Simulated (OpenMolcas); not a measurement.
Multiconfigurational calculation, with input and output: Pr³⁺

- system: Pr³⁺, among 6 point charges of −2 e at 2.45 Å, octahedron (Oh), whose field is part of the energies.
- method: state-averaged SS-CASPT2, IPEA shift 0.25, imaginary shift 0.1 hartree, closed shells 5s 5p correlated, active space 2 electrons in the shell 4f, basis ANO-RCC-VTZP, DKH2 scalar Hamiltonian, spin-orbit coupling by RASSI with atomic mean-field integrals (OpenMolcas)

### Input file
```
&GATEWAY
Coord
1

Pr 0.0 0.0 0.0
Basis=ANO-RCC-VTZP
Group=XYZ
NoMove
AngMom=0.0 0.0 0.0
AMFI
XField
3 Angstrom 0
2.450000 0.000000 0.000000 -2.000000
0.000000 2.450000 0.000000 -2.000000
0.000000 0.000000 2.450000 -2.000000
&SEWARD
&RASSCF
FileOrb=start.orb
Symmetry=1
Spin=3
nActEl=2 0 0
Inactive=15 12
Ras2=0 7
CIRoot=21 21 1
SDav=21
CIMx=300
Iter=120 100
PrWF=0.3
OrbListing=Nothing
MaxOrb=0
>>> COPY $Project.JobIph JOB001
&RASSCF
FileOrb=start.orb
Symmetry=1
Spin=1
nActEl=2 0 0
Inactive=15 12
Ras2=0 7
CIRoot=28 28 1
SDav=28
CIMx=300
Iter=120 100
PrWF=0.3
OrbListing=Nothing
MaxOrb=0
CIOnly
>>> COPY $Project.JobIph JOB002
&RASSI
NrOfJobIphs=2 21 27
1 2 3 4 5 6 7 8 9 10 11 12 13 14 15 16 17 18 19 20 21
1 2 3 4 5 6 7 8 9 10 11 12 13 14 15 16 17 18 19 20 21 22 23 24 25 26 27
IphNames
JOB001
JOB002
EJob
SpinOrbit
DIPRint=1.0
SOCoupling=1000.0
Subsets=2
Property=9
'ANGMOM' 1 'ANGMOM' 2 'ANGMOM' 3 'MLTPL  1' 1 'MLTPL  1' 2 'MLTPL  1' 3
'AMFI' 1 'AMFI' 2 'AMFI' 3
SOProperty=3
'ANGMOM' 1 'ANGMOM' 2 'ANGMOM' 3
>>> COPY JOB001 $Project.JobIph
&CASPT2
Multistate=21 1 2 3 4 5 6 7 8 9 10 11 12 13 14 15 16 17 18 19 20 21
NoMult
Frozen=14 9
IPEA=0.25
Imaginary=0.1
MaxIter=60
WThr=0.0 0.3 0.05
PrWF=0.5
NoMix
>>> COPY JOB002 $Project.JobIph
&CASPT2
Multistate=27 1 2 3 4 5 6 7 8 9 10 11 12 13 14 15 16 17 18 19 20 21 22
23 24 25 26 27
NoMult
Frozen=14 9
IPEA=0.25
Imaginary=0.1
MaxIter=60
WThr=0.0 0.3 0.05
PrWF=0.5
NoMix
```

The file start.orb holds starting orbitals from an earlier step. A driver script formed the levels outside the program, from RASSI's spin-orbit matrix and the CASPT2 energies (for multi-state variants, the effective Hamiltonian), averaged over the components of each term or state. The log and the time are those of the CASPT2 step.

Hardware: 1 thread of Intel Xeon @ 2.90GHz (Ice Lake), 64 GiB of memory available, shared host.

Run as:
```bash
OMP_NUM_THREADS=1 MOLCAS_MEM=2252 MOLCAS_PROJECT=a pymolcas a.inp > a.log  # once for each step of the input, in one work folder
```

### Output (extracts)
```
--- CASPT2 ---
Orbital specifications:
      -----------------------

      Symmetry species                           1   2
                                                ag  au
      Frozen orbitals                           14   9
      Inactive orbitals                          1   3
      Active orbitals                            0   7
      Secondary orbitals                        36  34
      Deleted orbitals                           0   0
      Number of basis functions                 51  53
Type of calculation                        SS-CASPT2
      Fock operator                              state-specific
      IPEA shift                                 0.25
      Real shift                                 0.00
      Imaginary shift                            0.10
      The input orbitals will be transformed to quasi-canonical
Reference energy:       -9236.2681383223
      E2 (Non-variational):      -0.2507191023
      Shift correction:          -0.0002186703
      E2 (Variational):          -0.2509377726
      Total energy:           -9236.5190760948
      Residual norm:              0.0000009476
      Reference weight:           0.93842
      Contributions to the CASPT2 correlation energy
      Active & Virtual Only:         -0.0051321042
      One Inactive Excited:          -0.0697707073
      Two Inactive Excited:          -0.1758162908
Reference energy:       -9236.2681383223
      E2 (Non-variational):      -0.2507177564
      Shift correction:          -0.0002184015
      E2 (Variational):          -0.2509361579
      Total energy:           -9236.5190744802
      Residual norm:              0.0000009711
      Reference weight:           0.93842
      Contributions to the CASPT2 correlation energy
      Active & Virtual Only:         -0.0051308655
      One Inactive Excited:          -0.0697705995
      Two Inactive Excited:          -0.1758162914
::    CASPT2 Root  1     Total energy:  -9236.51907609
::    CASPT2 Root  2     Total energy:  -9236.51907448
::    CASPT2 Root  3     Total energy:  -9236.51907972
::    CASPT2 Root  4     Total energy:  -9236.51743915
::    CASPT2 Root  5     Total energy:  -9236.51746127
::    CASPT2 Root  6     Total energy:  -9236.51746125
::    CASPT2 Root  7     Total energy:  -9236.51528453
::    CASPT2 Root  8     Total energy:  -9236.51518292
::    CASPT2 Root  9     Total energy:  -9236.51603964
::    CASPT2 Root 10     Total energy:  -9236.51603849
::    CASPT2 Root 11     Total energy:  -9236.51564693
::    CASPT2 Root 12     Total energy:  -9236.49613622
::    CASPT2 Root 13     Total energy:  -9236.49621398
::    CASPT2 Root 14     Total energy:  -9236.49621433
::    CASPT2 Root 15     Total energy:  -9236.49655229
::    CASPT2 Root 16     Total energy:  -9236.49657135
::    CASPT2 Root 17     Total energy:  -9236.49652599
::    CASPT2 Root 18     Total energy:  -9236.49497880
::    CASPT2 Root 19     Total energy:  -9236.41158983
::    CASPT2 Root 20     Total energy:  -9236.41212329
::    CASPT2 Root 21     Total energy:  -9236.41212325
--- CASPT2 ---
Orbital specifications:
      -----------------------

      Symmetry species                           1   2
                                                ag  au
      Frozen orbitals                           14   9
      Inactive orbitals                          1   3
      Active orbitals                            0   7
      Secondary orbitals                        36  34
      Deleted orbitals                           0   0
      Number of basis functions                 51  53
Type of calculation                        SS-CASPT2
      Fock operator                              state-specific
      IPEA shift                                 0.25
      Real shift                                 0.00
      Imaginary shift                            0.10
      The input orbitals will be transformed to quasi-canonical
Reference energy:       -9236.2372315518
      E2 (Non-variational):      -0.2514154703
      Shift correction:          -0.0002246868
      E2 (Variational):          -0.2516401572
      Total energy:           -9236.4888717090
      Residual norm:              0.0000001987
      Reference weight:           0.93830
      Contributions to the CASPT2 correlation energy
      Active & Virtual Only:         -0.0081865052
      One Inactive Excited:          -0.0675166623
      Two Inactive Excited:          -0.1757123028
Reference energy:       -9236.2364508676
      E2 (Non-variational):      -0.2551870726
      Shift correction:          -0.0009188041
      E2 (Variational):          -0.2561058767
      Total energy:           -9236.4925567443
      Residual norm:              0.0000001161
      Reference weight:           0.93001
      Contributions to the CASPT2 correlation energy
      Active & Virtual Only:         -0.0099011817
      One Inactive Excited:          -0.0694217546
      Two Inactive Excited:          -0.1758641363
::    CASPT2 Root  1     Total energy:  -9236.48887171
::    CASPT2 Root  2     Total energy:  -9236.49255674
::    CASPT2 Root  3     Total energy:  -9236.49247735
::    CASPT2 Root  4     Total energy:  -9236.49291276
::    CASPT2 Root  5     Total energy:  -9236.48786839
::    CASPT2 Root  6     Total energy:  -9236.48768979
::    CASPT2 Root  7     Total energy:  -9236.48513359
::    CASPT2 Root  8     Total energy:  -9236.48538773
::    CASPT2 Root  9     Total energy:  -9236.48538432
::    CASPT2 Root 10     Total energy:  -9236.44072997
::    CASPT2 Root 11     Total energy:  -9236.44073213
::    CASPT2 Root 12     Total energy:  -9236.44051667
::    CASPT2 Root 13     Total energy:  -9236.43653324
::    CASPT2 Root 14     Total energy:  -9236.43664462
::    CASPT2 Root 15     Total energy:  -9236.41634995
::    CASPT2 Root 16     Total energy:  -9236.41585829
::    CASPT2 Root 17     Total energy:  -9236.41490108
::    CASPT2 Root 18     Total energy:  -9236.41490986
::    CASPT2 Root 19     Total energy:  -9236.41432721
::    CASPT2 Root 20     Total energy:  -9236.41432526
::    CASPT2 Root 21     Total energy:  -9236.41394272
::    CASPT2 Root 22     Total energy:  -9236.41238700
::    CASPT2 Root 23     Total energy:  -9236.40645884
::    CASPT2 Root 24     Total energy:  -9236.40691506
::    CASPT2 Root 25     Total energy:  -9236.40694321
::    CASPT2 Root 26     Total energy:  -9236.40872054
::    CASPT2 Root 27     Total energy:  -9236.40886395
```

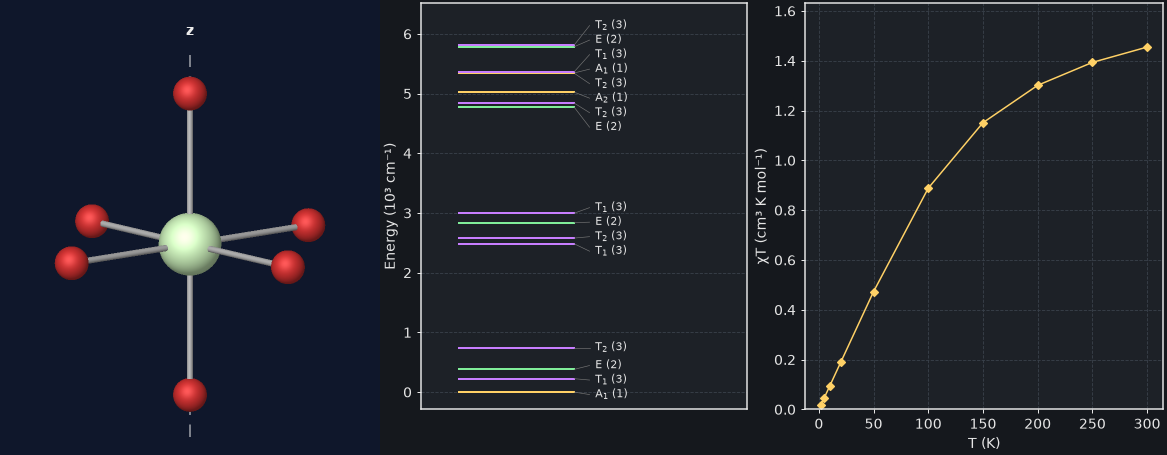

Pr³⁺ (4f²) among 6 point charges of −2 e at 2.45 Å, arranged as: octahedron (Oh), with its levels and susceptibility. Labels give the representation in O, Td, D4 or D3 as the site allows (double group for half-integer spin) where it could be assigned and, in brackets, the degeneracy; spin-free states, where drawn, share the zero of the spin-orbit levels. Powder susceptibility by Van Vleck's formula. The ground level is A₁, non-degenerate, 97 % from states of spin multiplicity 3 (of the 28 states of multiplicity 1, 27 enter the spin-orbit step), effective J = 4.00, with |mJ| = 0 the largest share (58 %). The next level lies at 225 cm⁻¹ (T₁). The lowest J multiplet spreads over 746 cm⁻¹. χT is 0.0190 cm³ K mol⁻¹ at 2 K and 1.46 at 300 K, an effective moment of 3.41 μB.

### Results in brief

```
                                 quantity                                                     value
                                  outcome  converged; degenerate states are split by up to 210 cm⁻¹
      energy of the lowest spin-free term                                       −9236.51908 hartree
    energy of the lowest spin-orbit level                                       −9236.53132 hartree
                CASPT2 correlation energy                                           −0.2509 hartree
largest spread among components of a term                                                210.1 cm⁻¹
                  lowest reference weight                                                     0.922
                                wall time                                                      33 s
```

### Remarks

The components of ¹T1, which symmetry makes degenerate, are split by 210 cm⁻¹ in CASPT2, and those of 6 more by over 50 cm⁻¹. This is an artefact; the levels of such states rest on averages and are uncertain by about as much. Limits: point charges have no covalency.
